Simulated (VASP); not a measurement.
# Re (Rhenium): energy above the fitted minimum against volume, fitted and tested on a withheld row

System: Re (Rhenium), 2 Re in the cell, space group P6_3/mmc. From the study “Re (Rhenium) with r2SCAN: from relaxation to properties”.

Method: Birch-Murnaghan fit, r2SCAN; plane waves and PAW (VASP 6.6.1). The k-sampling is coarse for a metal, so the Fermi level, pressures and the shape of the cell carry errors. All values are for a static lattice at zero temperature.

The table, with one value held back:

```csv
volume (Å³/atom),energy above the fitted minimum (eV/atom)
13.815,?
14.109,0.03113
14.403,0.00749
14.697,0.00001
14.991,0.00698
15.285,0.02694
15.579,0.05852
```

Q: Fit the rows given and predict the energy above the fitted minimum at volume = 13.815 Å³/atom.

**Law.** Energy against volume follows the Birch–Murnaghan form, which is a polynomial in the Eulerian strain: third order, a cubic in t = (V/14.697)^(−2/3) − 1. In symbols, E = c0 + c1 t + c2 t² + c3 t³, with energy above the fitted minimum in eV/atom.

**Fit.** Least squares on 6 rows gives c0 = 4.2337e-6, c1 = -7.5018e-4, c2 = 40.6391 and c3 = 9.59395.

```csv
volume (Å³/atom),t,computed,fit,computed − fit
14.109,0.027594,0.03113,0.031129,0.000001
14.403,0.013562,0.00749,0.007493,-0.000003
14.697,0,0.00001,0.000004,0.000006
14.991,-0.013118,0.00698,0.006985,-0.000005
15.285,-0.025813,0.02694,0.026938,0.000002
15.579,-0.038109,0.05852,0.058520,0.000000
```

The slope vanishes at t = 9.23e-6, so the minimum lies at V = 14.697 × (1 + t)^(−3/2) = 14.7 Å³/atom. There B = V d²E/dV² = (4/9)(1 + t)² (d²E/dt²) / V = 394 GPa.

**Prediction.** At volume = 13.815 Å³/atom, t = 0.042122, so the law predicts 0.072794 eV/atom. The computed value is 0.07287 eV/atom, 0.000076 above the prediction. The row lies beyond the fitted rows, so this is an extrapolation. The miss is 21 times the rms residual of the fit, 0.000004.

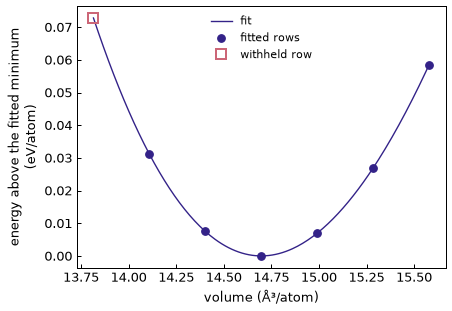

The rows, the fitted law and the withheld row.

Wall times in the study that this comes from, which may hold more runs than are used here (VASP, r2SCAN, Re, 2 atoms, cutoff 400 eV), all on 2 MPI ranks of AMD EPYC 7R43 (Zen 3), shared host:

| run | k-mesh | runs | wall time |
| --- | --- | --- | --- |
| cell relaxation | 8×8×5 | 1 | 73 s |
| SCF | 8×8×5 | 8 | 24 to 38 s each |
| SCF and bands | 8×8×5 | 1 | 2 min |
| SCF and DOS | 12×12×7 | 1 | 1.9 min |

[Lines on the potential files, build, host, timing and source positions are cut from VASP's logs without a mark.]

[Logs are printed without paths, hosts, clocks, repeated set-up lines and the standing remarks that a program may print on its own settings, such as how far it seeks lower states.]

[Hosts, paths, dates, database ids (printed as entryN), source tags and the programs' standing remarks are cut or masked in the printed files.]

[A measured line is paired with the nearest computed mode of its activity, which favours agreement.]

[In band tables of VASP the shares of atoms and orbitals are scaled to a sum of 1 inside the atoms' spheres.]
